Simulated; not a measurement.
**Run report: C2H6, single-point calculation**

- system: C2H6
- method: RHF-CCSD(T), frozen core/def2-TZVPP

The geometry comes from this level: PBE0-D4/def2-TZVP.

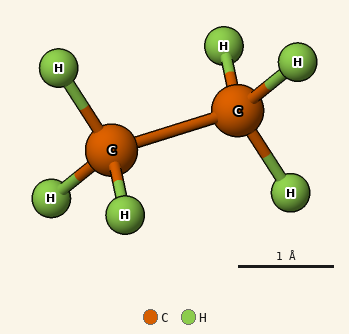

The input geometry (ball-and-stick view, seen at a tilt).

### Summary

| quantity | value |
| --- | --- |
| outcome | converged |
| total energy | −2168.0792 eV |
| mean-field energy | −2156.8219 eV |
| CCSD correlation | −10.8945 eV |
| (T) correction | −0.3628 eV |
| T1 diagnostic | 0.008 |
| SCF solution under orbital rotations | stable |
| hardware | 8 threads of Intel Xeon, 31 GiB of memory available, shared host |
| wall time | 1.4 s (CPU time 8.9 s) |
| peak memory | 1.1 GiB |

### Input file
```yaml
crystal:
  periodic: [false, false, false]
  atoms:
    - {symbol: C, position_ang: [0.558988, -0.485691, 1.267955]}
    - {symbol: C, position_ang: [-0.081908, -1.675084, 0.574418]}
    - {symbol: H, position_ang: [0.813921, 0.301984, 0.554830]}
    - {symbol: H, position_ang: [-0.111249, -0.049609, 2.012629]}
    - {symbol: H, position_ang: [1.479147, -0.772494, 1.782767]}
    - {symbol: H, position_ang: [-1.003682, -1.388872, 0.062210]}
    - {symbol: H, position_ang: [-0.334056, -2.464056, 1.287088]}
    - {symbol: H, position_ang: [0.587143, -2.109251, -0.172450]}
basis:
  gaussian: {orbitals: def2-TZVPP}
correlation: {method: ccsd_t}
```

Launch command:
```bash
dft run in.yaml --threads 8 --pin off --events-out ev --progress --plain --max-ram 19148MiB
```

### Log
```
Functional definition: HF
  name "HF"
  cite "Fock, Z. Phys. 61, 126 (1930) doi:10.1007/BF01340294"
  parent pbe
  exchange = exact_x
  correlation = 0
824 factors; integrals over basis functions are off by at most 8.2e-4 eV
mean field evaluation 1: about -2154.8507 eV, gradient 2.8e1 eV
mean field evaluation 2: about -2154.8527 eV, gradient 2.8e1 eV
mean field evaluation 4: about -2156.7998 eV, gradient 2.4e0 eV
mean field evaluation 8: about -2156.8219 eV, gradient 3.5e-4 eV
mean field evaluation 16: about -2156.8214 eV, gradient 2.7e-1 eV
mean field -2156.82189572 eV, -79.2617427213 hartree, gradient 1.3e-6 eV, S^2 0.000000; 0 other end points of the search recorded, 0 dependent functions left out
2 core orbitals not correlated: weight in the atoms' cores, before any rotation towards them, 1.000 or more for the frozen orbitals, at most 0.000 for the correlated occupied ones
reference -2156.82189572 eV, -79.2617427213 hartree; 7, 7 occupied and 137, 137 virtual orbitals, 824 factors
second order -10.04159833 eV of doubles, -0.00000000 eV of singles
cycle   1  -10.61248243 eV  change   -5.7e-1 eV  update   5.7e-2
cycle   2  -10.86640719 eV  change   -2.5e-1 eV  update   1.6e-2
cycle   3  -10.89451038 eV  change   -2.8e-2 eV  update   5.0e-3
cycle   4  -10.89435737 eV  change    1.5e-4 eV  update   1.2e-3
cycle   5  -10.89446271 eV  change   -1.1e-4 eV  update   2.6e-4
cycle   6  -10.89449702 eV  change   -3.4e-5 eV  update   7.5e-5
cycle   7  -10.89450074 eV  change   -3.7e-6 eV  update   1.7e-5
perturbative correction -0.36281399 eV, -0.0133331684 hartree
Total energy: -2168.07921046 eV, -79.6754414074 hartree
```
